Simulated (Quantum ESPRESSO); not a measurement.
# Grüneisen parameters and expansion of HfO2 (Fm-3m), part 5 of 8

Which modes of HfO2 drive its thermal expansion?

Quantum ESPRESSO 7.5; DFT PBEsol, scalar-relativistic, plane waves, GBRV ultrasoft pseudopotentials.

So far. Step 4 (Ground state at this cell): On a basis chosen for the relaxed cell the pressure is 0.027 GPa, small enough for phonons. Step 5 (Born charges and dielectric tensor): The Born charges sum to zero within 9.3e-4 e; the rest is removed before use. Acoustic frequencies in this log differ from zero by the error of the sum rule, which ph.x does not impose. This version of ph.x has a suspected fault in its gradient-corrected response, so the tensors carry some doubt.

**6. A displaced supercell**

System of this step: HfO2. The structure is orthorhombic, space group Imm2 (No. 44). The conventional cell has a = 7.112 Å, b = 10.058 Å, c = 7.112 Å, α = 90.00°, β = 90.00°, γ = 90.00°. Hf has 8 O at 2.16 to 2.19 Å nearest. Nearest to Hf lie 8 O at 2.18 Å. Nearest to O lie 4 Hf at 2.16 to 2.18 Å. Farther neighbours and most contacts between anions are not listed.

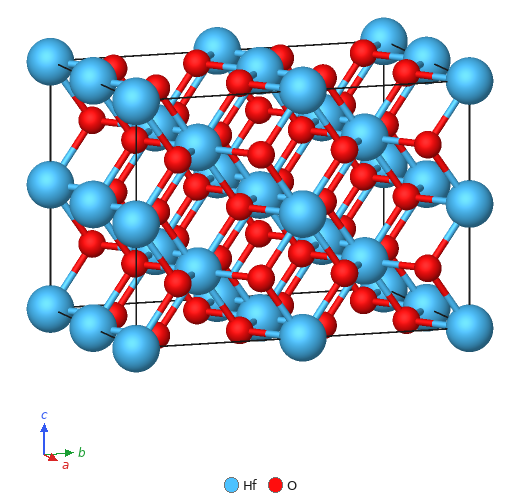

The cell of this step (hafnium blue, oxygen red). Some periodic images of atoms are drawn too.

File disp-00001.in:

```
&control
   calculation = 'scf'
   prefix = 'x'
   outdir = './tmp'
   pseudo_dir = './pseudo'
   tprnfor = .true.
   disk_io = 'none'
/
&system
   ibrav = 0
   nat = 24
   ntyp = 2
   ecutwfc = 45.0
   ecutrho = 270.0
   occupations = 'fixed'
   nbnd = 98
/
&electrons
   conv_thr = 1.0d-11
   mixing_beta = 0.7
   electron_maxstep = 100
/
ATOMIC_SPECIES
 Hf    178.4900  Hf.upf
 O      15.9990  O.upf
CELL_PARAMETERS angstrom
     0.000000000    5.028957432    5.028957432
     5.028957432    0.000000000    5.028957432
     5.028957432    5.028957432    0.000000000
ATOMIC_POSITIONS crystal
 Hf     0.002812141   0.000000000   0.000000000
 Hf     0.500000000   0.000000000   0.000000000
 Hf     0.000000000   0.500000000   0.000000000
 Hf     0.500000000   0.500000000   0.000000000
 Hf     0.000000000   0.000000000   0.500000000
 Hf     0.500000000   0.000000000   0.500000000
 Hf     0.000000000   0.500000000   0.500000000
 Hf     0.500000000   0.500000000   0.500000000
 O      0.125000000   0.125000000   0.125000000
 O      0.625000000   0.125000000   0.125000000
 O      0.125000000   0.625000000   0.125000000
 O      0.625000000   0.625000000   0.125000000
 O      0.125000000   0.125000000   0.625000000
 O      0.625000000   0.125000000   0.625000000
 O      0.125000000   0.625000000   0.625000000
 O      0.625000000   0.625000000   0.625000000
 O      0.375000000   0.375000000   0.375000000
 O      0.875000000   0.375000000   0.375000000
 O      0.375000000   0.875000000   0.375000000
 O      0.875000000   0.875000000   0.375000000
 O      0.375000000   0.375000000   0.875000000
 O      0.875000000   0.375000000   0.875000000
 O      0.375000000   0.875000000   0.875000000
 O      0.875000000   0.875000000   0.875000000
K_POINTS automatic
 3 3 3 0 0 0
```

Launch:

```sh
$ OMP_NUM_THREADS=1 mpirun -n 2 pw.x -nk 2 -in disp-00001.in > disp-00001.out
```

Log:

```text
[banner, memory and clock lines left out]
Program PWSCF v.7.5

     Message from routine setup:
     using ibrav=0 with symmetry is DISCOURAGED, use correct ibrav instead

     G-vector sticks info

     bravais-lattice index     =            0
     lattice parameter (alat)  =      13.4398  a.u.
     unit-cell volume          =    1716.5659 (a.u.)^3
     number of atoms/cell      =           24
     number of atomic types    =            2
     number of electrons       =       192.00
     number of Kohn-Sham states=           98
     kinetic-energy cutoff     =      45.0000  Ry
     charge density cutoff     =     270.0000  Ry
     scf convergence threshold =      1.0E-11
     mixing beta               =       0.7000
     number of iterations used =            8  plain     mixing
     Exchange-correlation= SLA  PW   PSX  PSC
                           (   1   4  10   8   0   0   0)

     celldm(1)=  13.439770  celldm(2)=   0.000000  celldm(3)=   0.000000
     celldm(4)=   0.000000  celldm(5)=   0.000000  celldm(6)=   0.000000

     crystal axes: (cart. coord. in units of alat)
               a(1) = (   0.000000   0.707107   0.707107 )
               a(2) = (   0.707107   0.000000   0.707107 )
               a(3) = (   0.707107   0.707107   0.000000 )

     reciprocal axes: (cart. coord. in units 2 pi/alat)
               b(1) = ( -0.707107  0.707107  0.707107 )
               b(2) = (  0.707107 -0.707107  0.707107 )
               b(3) = (  0.707107  0.707107 -0.707107 )

     PseudoPot. # 1 for Hf read from file:
     ./pseudo/Hf.upf
     Pseudo is Ultrasoft + core correction, Zval = 12.0
     Using radial grid of  921 points,  8 beta functions with:
                l(1) =   0
                l(2) =   0
                l(3) =   0
                l(4) =   1
                l(5) =   1
                l(6) =   2
                l(7) =   2
                l(8) =   3
     Q(r) pseudized with  6 coefficients,  rinner =    1.200   1.200   1.200
                                                       1.200   1.200   1.200
                                                       1.200

     PseudoPot. # 2 for O  read from file:
     ./pseudo/O.upf
     Pseudo is Ultrasoft + core correction, Zval =  6.0
     Using radial grid of  737 points,  5 beta functions with:
                l(1) =   0
                l(2) =   0
                l(3) =   1
                l(4) =   1
                l(5) =   2
     Q(r) pseudized with  8 coefficients,  rinner =    0.900   0.900   0.900
                                                       0.900   0.900

     atomic species   valence    mass     pseudopotential
     Hf               12.00   178.49000     Hf( 1.00)
     O                 6.00    15.99900     O ( 1.00)

      4 Sym. Ops. (no inversion) found

   Cartesian axes

     site n.     atom                  positions (alat units)
         1        Hf     tau(   1) = (   0.0000000   0.0019885   0.0019885  )
         2        Hf     tau(   2) = (   0.0000000   0.3535534   0.3535534  )
         3        Hf     tau(   3) = (   0.3535534   0.0000000   0.3535534  )
         4        Hf     tau(   4) = (   0.3535534   0.3535534   0.7071068  )
         5        Hf     tau(   5) = (   0.3535534   0.3535534   0.0000000  )
         6        Hf     tau(   6) = (   0.3535534   0.7071068   0.3535534  )
         7        Hf     tau(   7) = (   0.7071068   0.3535534   0.3535534  )
         8        Hf     tau(   8) = (   0.7071068   0.7071068   0.7071068  )
         9        O      tau(   9) = (   0.1767767   0.1767767   0.1767767  )
        10        O      tau(  10) = (   0.1767767   0.5303301   0.5303301  )
        11        O      tau(  11) = (   0.5303301   0.1767767   0.5303301  )
        12        O      tau(  12) = (   0.5303301   0.5303301   0.8838835  )
        13        O      tau(  13) = (   0.5303301   0.5303301   0.1767767  )
        14        O      tau(  14) = (   0.5303301   0.8838835   0.5303301  )
        15        O      tau(  15) = (   0.8838835   0.5303301   0.5303301  )
        16        O      tau(  16) = (   0.8838835   0.8838835   0.8838835  )
        17        O      tau(  17) = (   0.5303301   0.5303301   0.5303301  )
        18        O      tau(  18) = (   0.5303301   0.8838835   0.8838835  )
        19        O      tau(  19) = (   0.8838835   0.5303301   0.8838835  )
        20        O      tau(  20) = (   0.8838835   0.8838835   1.2374369  )
        21        O      tau(  21) = (   0.8838835   0.8838835   0.5303301  )
        22        O      tau(  22) = (   0.8838835   1.2374369   0.8838835  )
        23        O      tau(  23) = (   1.2374369   0.8838835   0.8838835  )
        24        O      tau(  24) = (   1.2374369   1.2374369   1.2374369  )

     number of k points=     8
                       cart. coord. in units 2pi/alat
        k(    1) = (   0.0000000   0.0000000   0.0000000), wk =   0.0740741
        k(    2) = (   0.2357023   0.2357023  -0.2357023), wk =   0.2962963
        k(    3) = (   0.4714045   0.0000000  -0.0000000), wk =   0.1481481
        k(    4) = (  -0.0000000  -0.4714045   0.4714045), wk =   0.1481481
        k(    5) = (   0.2357023   0.2357023   0.2357023), wk =   0.2962963
        k(    6) = (  -0.0000000   0.4714045   0.0000000), wk =   0.2962963
        k(    7) = (  -0.4714045  -0.0000000  -0.4714045), wk =   0.5925926
        k(    8) = (   0.0000000   0.4714045   0.4714045), wk =   0.1481481

     Dense  grid:   128421 G-vectors     FFT dimensions: (  72,  72,  72)

     Smooth grid:    70049 G-vectors     FFT dimensions: (  60,  60,  60)

     Initial potential from superposition of free atoms

     starting charge     176.0000, renormalised to     192.0000

     negative rho (up, down):  9.479E-01 0.000E+00
     Starting wfcs are  168 randomized atomic wfcs

     per-process dynamical memory:   192.0 Mb

     Self-consistent Calculation

     iteration #  1     ecut=    45.00 Ry     beta= 0.70
     Davidson diagonalization with overlap
     ethr =  1.00E-02,  avg # of iterations =  2.0

     negative rho (up, down):  8.925E-01 0.000E+00

     total energy              =   -1785.35675469 Ry
     estimated scf accuracy    <       8.36275028 Ry

     iteration #  2     ecut=    45.00 Ry     beta= 0.70
     Davidson diagonalization with overlap
     ethr =  4.36E-03,  avg # of iterations =  3.0

     negative rho (up, down):  9.142E-01 0.000E+00

     total energy              =   -1786.94686488 Ry
     estimated scf accuracy    <       3.61914168 Ry

     iteration #  3     ecut=    45.00 Ry     beta= 0.70
     Davidson diagonalization with overlap
     ethr =  1.88E-03,  avg # of iterations =  2.6

[...]
total energy              =   -1787.85178911 Ry
     estimated scf accuracy    <       0.00000652 Ry

     iteration # 11     ecut=    45.00 Ry     beta= 0.70
     Davidson diagonalization with overlap
     ethr =  3.39E-09,  avg # of iterations =  1.2

     negative rho (up, down):  9.348E-01 0.000E+00

     total energy              =   -1787.85178789 Ry
     estimated scf accuracy    <       0.00000343 Ry

     iteration # 12     ecut=    45.00 Ry     beta= 0.70
     Davidson diagonalization with overlap
     ethr =  1.79E-09,  avg # of iterations =  2.5

     negative rho (up, down):  9.348E-01 0.000E+00

     total energy              =   -1787.85178834 Ry
     estimated scf accuracy    <       0.00000025 Ry

     iteration # 13     ecut=    45.00 Ry     beta= 0.70
     Davidson diagonalization with overlap
     ethr =  1.28E-10,  avg # of iterations =  4.9

     negative rho (up, down):  9.348E-01 0.000E+00

     total energy              =   -1787.85178844 Ry
     estimated scf accuracy    <       0.00000010 Ry

     iteration # 14     ecut=    45.00 Ry     beta= 0.70
     Davidson diagonalization with overlap
     ethr =  5.00E-11,  avg # of iterations =  2.1

     negative rho (up, down):  9.348E-01 0.000E+00

     total energy              =   -1787.85178845 Ry
     estimated scf accuracy    <       0.00000001 Ry

     iteration # 15     ecut=    45.00 Ry     beta= 0.70
     Davidson diagonalization with overlap
     ethr =  6.35E-12,  avg # of iterations =  5.0

     negative rho (up, down):  9.348E-01 0.000E+00

     total energy              =   -1787.85178845 Ry
     estimated scf accuracy    <       0.00000002 Ry

     iteration # 16     ecut=    45.00 Ry     beta= 0.70
     Davidson diagonalization with overlap
     ethr =  6.35E-12,  avg # of iterations =  2.0

     negative rho (up, down):  9.348E-01 0.000E+00

     total energy              =   -1787.85178845 Ry
     estimated scf accuracy    <          5.9E-09 Ry

     iteration # 17     ecut=    45.00 Ry     beta= 0.70
     Davidson diagonalization with overlap
     ethr =  3.05E-12,  avg # of iterations =  4.0

     negative rho (up, down):  9.348E-01 0.000E+00

     total energy              =   -1787.85178845 Ry
     estimated scf accuracy    <          6.6E-10 Ry

     iteration # 18     ecut=    45.00 Ry     beta= 0.70
     Davidson diagonalization with overlap
     ethr =  3.46E-13,  avg # of iterations =  4.0

     negative rho (up, down):  9.348E-01 0.000E+00

     total energy              =   -1787.85178845 Ry
     estimated scf accuracy    <          7.5E-11 Ry

     iteration # 19     ecut=    45.00 Ry     beta= 0.70
     Davidson diagonalization with overlap
     ethr =  1.00E-13,  avg # of iterations =  4.9

     negative rho (up, down):  9.348E-01 0.000E+00

     End of self-consistent calculation

          k = 0.0000 0.0000 0.0000 (  8801 PWs)   bands (ev):

   -48.1662 -48.1498 -48.1498 -48.1498 -48.1493 -48.1443 -48.1443 -48.1439
   -17.2262 -17.2260 -17.2259 -17.1982 -17.1981 -17.1980 -17.1979 -16.8397
   -16.8396 -16.8396 -16.8396 -16.8395 -16.8394 -16.7544 -16.7544 -16.7544
   -16.7544 -16.7544 -16.7543 -16.7543 -16.7541 -16.6965 -16.6964 -16.6964
    -6.0796  -4.7951  -4.7949  -4.7935  -4.7935  -4.2534  -4.2519  -4.2507
    -3.7269  -3.7260  -3.7256  -3.5594  -3.5594  -3.5584  -3.5579  -2.8470
     5.9960   5.9961   5.9964   7.1698   7.1699   7.1701   8.2323   8.2324
     8.2324   8.2330   8.2330   8.2335   8.2337   8.2337   9.1631   9.1634
     9.1635   9.1637   9.1637   9.1640   9.5982   9.5996   9.5998   9.6001
     9.8940   9.8940   9.8944   9.8945  10.8387  10.8394  10.8394  10.8396
    10.8399  10.8399  10.8401  10.8402  11.1353  11.1354  11.1354  11.1355
    11.1358  11.1360  12.0917  12.0922  12.0925  12.7206  12.7206  12.7213
    16.4940  16.4942

          k = 0.2357 0.2357-0.2357 (  8766 PWs)   bands (ev):

   -48.1621 -48.1538 -48.1484 -48.1484 -48.1481 -48.1457 -48.1457 -48.1453
   -17.1594 -17.1592 -17.1590 -17.1502 -17.1499 -17.1497 -17.0802 -16.8858
   -16.8843 -16.8827 -16.8385 -16.8372 -16.8357 -16.8300 -16.8186 -16.8184
   -16.8184 -16.7758 -16.7757 -16.7757 -16.7399 -16.7399 -16.7111 -16.7111
[...]
16.9565  16.9685

          k = 0.4714 0.0000-0.0000 (  8748 PWs)   bands (ev):

[...]
16.9793  17.2042

          k =-0.0000-0.4714 0.4714 (  8736 PWs)   bands (ev):

[...]
17.1161  17.1192

          k = 0.2357 0.2357 0.2357 (  8766 PWs)   bands (ev):

[...]
16.9619  16.9649

          k =-0.0000 0.4714 0.0000 (  8748 PWs)   bands (ev):

[...]
16.9703  16.9789

          k =-0.4714-0.0000-0.4714 (  8736 PWs)   bands (ev):

[...]
17.1164  17.1191

          k = 0.0000 0.4714 0.4714 (  8736 PWs)   bands (ev):

[...]
-5.1751  -4.8997  -4.8990  -4.3395  -4.3333  -4.1929  -4.1896  -4.1851
    -3.9446  -3.9251  -3.8786  -3.8763  -3.8613  -3.6619  -3.6619  -3.5008
     7.1119   7.5429   7.5442   7.5656   7.5663   7.5774   7.6574   7.6589
     7.8935   7.8944   7.9508   7.9547   7.9825   8.0979   8.0982   8.4160
     8.8357   8.8363   8.8749   8.8769   9.0445   9.3837   9.4760   9.4769
     9.7132   9.7160   9.9142  10.0992  10.2554  10.2557  10.5908  10.6765
    10.6781  11.0994  11.1004  11.4583  11.4594  11.4602  11.5831  11.5867
    11.7109  11.7126  11.8205  11.8247  11.9146  11.9152  12.0568  12.1420
    17.1169  17.2712

     highest occupied, lowest unoccupied level (ev):    12.7213   16.4940

!    total energy              =   -1787.85178845 Ry
     estimated scf accuracy    <          1.0E-12 Ry

     The total energy is the sum of the following terms:
     one-electron contribution =    -190.65616132 Ry
     hartree contribution      =     216.51188090 Ry
     xc contribution           =    -719.57604092 Ry
     ewald contribution        =   -1094.13146712 Ry

     convergence has been achieved in  19 iterations

     negative rho (up, down):  9.348E-01 0.000E+00

     Forces acting on atoms (cartesian axes, Ry/au):

     atom    1 type  1   force =    -0.00000000   -0.00851514   -0.00851514
     atom    2 type  1   force =    -0.00000000    0.00504230    0.00504230
     atom    3 type  1   force =     0.00245862   -0.00250054    0.00258295
     atom    4 type  1   force =    -0.00245862    0.00258295   -0.00250054
     atom    5 type  1   force =     0.00245862    0.00258295   -0.00250054
     atom    6 type  1   force =    -0.00245862   -0.00250054    0.00258295
     atom    7 type  1   force =     0.00000000    0.00012434    0.00012434
     atom    8 type  1   force =    -0.00000000   -0.00022499   -0.00022499
     atom    9 type  2   force =    -0.00028261    0.00058701    0.00058701
     atom   10 type  2   force =     0.00046218    0.00038467    0.00038467
     atom   11 type  2   force =     0.00000760    0.00084689    0.00087199
     atom   12 type  2   force =     0.00000748   -0.00054963   -0.00054474
     atom   13 type  2   force =     0.00000760    0.00087199    0.00084689
     atom   14 type  2   force =     0.00000748   -0.00054474   -0.00054963
     atom   15 type  2   force =    -0.00059741    0.00005916    0.00005916
     atom   16 type  2   force =     0.00060502    0.00004897    0.00004897
     atom   17 type  2   force =     0.00059741    0.00005916    0.00005916
     atom   18 type  2   force =    -0.00060502    0.00004897    0.00004897
     atom   19 type  2   force =    -0.00000748   -0.00054963   -0.00054474
     atom   20 type  2   force =    -0.00000760    0.00084689    0.00087199
     atom   21 type  2   force =    -0.00000748   -0.00054474   -0.00054963
     atom   22 type  2   force =    -0.00000760    0.00087199    0.00084689
     atom   23 type  2   force =     0.00028261    0.00058701    0.00058701
     atom   24 type  2   force =    -0.00046218    0.00038467    0.00038467

     Total force =     0.016858     Total SCF correction =     0.000003
     Message from routine punch:
     Nothing written, as per user request (disk_io='none')
```

Wall time 4.9 min (2 MPI ranks of Arm Neoverse V1, shared host); 9.9 min of CPU time.

Numbers from this step:

| Property | Result |
| --- | --- |
| gap on the k-mesh | 3.773 eV |

Force by atom:

| atom | x (eV/Å) | y (eV/Å) | z (eV/Å) | size |
| --- | --- | --- | --- | --- |
| Hf1 | 0.000 | -0.219 | -0.219 | 0.310 |
| Hf2 | 0.000 | 0.130 | 0.130 | 0.183 |
| Hf3 | 0.063 | -0.064 | 0.066 | 0.112 |
| Hf4 | -0.063 | 0.066 | -0.064 | 0.112 |
| Hf5 | 0.063 | 0.066 | -0.064 | 0.112 |
| Hf6 | -0.063 | -0.064 | 0.066 | 0.112 |
| Hf7 | 0.000 | 0.003 | 0.003 | 0.005 |
| Hf8 | 0.000 | -0.006 | -0.006 | 0.008 |
| O9 | -0.007 | 0.015 | 0.015 | 0.023 |
| O10 | 0.012 | 0.010 | 0.010 | 0.018 |
| O11 | 0.000 | 0.022 | 0.022 | 0.031 |
| O12 | 0.000 | -0.014 | -0.014 | 0.020 |
| O13 | 0.000 | 0.022 | 0.022 | 0.031 |
| O14 | 0.000 | -0.014 | -0.014 | 0.020 |
| O15 | -0.015 | 0.002 | 0.002 | 0.016 |
| O16 | 0.016 | 0.001 | 0.001 | 0.016 |
| O17 | 0.015 | 0.002 | 0.002 | 0.016 |
| O18 | -0.016 | 0.001 | 0.001 | 0.016 |
| O19 | 0.000 | -0.014 | -0.014 | 0.020 |
| O20 | 0.000 | 0.022 | 0.022 | 0.031 |
| O21 | 0.000 | -0.014 | -0.014 | 0.020 |
| O22 | 0.000 | 0.022 | 0.022 | 0.031 |
| O23 | 0.007 | 0.015 | 0.015 | 0.023 |
| O24 | -0.012 | 0.010 | 0.010 | 0.018 |

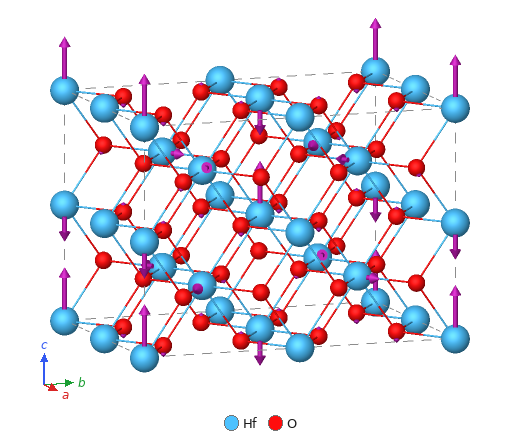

Force as arrows, the longest 0.310 eV/Å. Some periodic images of atoms are drawn too.

At this level the gap is 3.77 eV on the k-mesh of the self-consistent run, which can miss the band edges.

**7. A displaced supercell**

One atom (for the harmonic constants) or a pair of atoms (for the cubic ones) is moved by a few hundredths of an ångström; the forces on all atoms give a column of force constants. The threshold is tight because the forces are small.

disp-00002.in, as its differences from disp-00001.in of step 6:

```diff
@@ -30,3 +30,3 @@
 ATOMIC_POSITIONS crystal
- Hf     0.002812141   0.000000000   0.000000000
+ Hf     0.000000000   0.000000000   0.000000000
  Hf     0.500000000   0.000000000   0.000000000
@@ -38,3 +38,3 @@
  Hf     0.500000000   0.500000000   0.500000000
- O      0.125000000   0.125000000   0.125000000
+ O      0.127812141   0.125000000   0.125000000
  O      0.625000000   0.125000000   0.125000000
```

Launch:

```sh
$ OMP_NUM_THREADS=1 mpirun -n 2 pw.x -nk 2 -in disp-00002.in > disp-00002.out
```

Log:

```text
[banner, memory and clock lines left out]
Program PWSCF v.7.5

     Message from routine setup:
     using ibrav=0 with symmetry is DISCOURAGED, use correct ibrav instead

     G-vector sticks info

     bravais-lattice index     =            0
     lattice parameter (alat)  =      13.4398  a.u.
     unit-cell volume          =    1716.5659 (a.u.)^3
     number of atoms/cell      =           24
     number of atomic types    =            2
     number of electrons       =       192.00
[...]
atom    1 type  1   force =    -0.00048543    0.00039052    0.00039052
     atom    2 type  1   force =     0.00025902    0.00057904    0.00057904
     atom    3 type  1   force =     0.00000824    0.00084529    0.00087167
[...]
atom   23 type  2   force =     0.00001638   -0.00049662   -0.00049662
     atom   24 type  2   force =    -0.00002588    0.00160838    0.00160838

     Total force =     0.012376     Total SCF correction =     0.000006
     Message from routine punch:
     Nothing written, as per user request (disk_io='none')
[key lines of the parts left out:]
!    total energy              =   -1787.85181714 Ry
convergence has been achieved in  18 iterations
```

The job ended after 5.7 min (2 MPI ranks).

(Part 5 of 8 ends here.)

[Logs are printed without paths, hosts, clocks, repeated set-up lines and the standing remarks that a program may print on its own settings, such as how far it seeks lower states.]

[Hosts, paths, dates, database ids (printed as entryN), source tags and the programs' standing remarks are cut or masked in the printed files.]

[A step with changed settings may run another functional than the one named; its input shows which.]

[Of the runs on displaced cells, only some may be shown.]
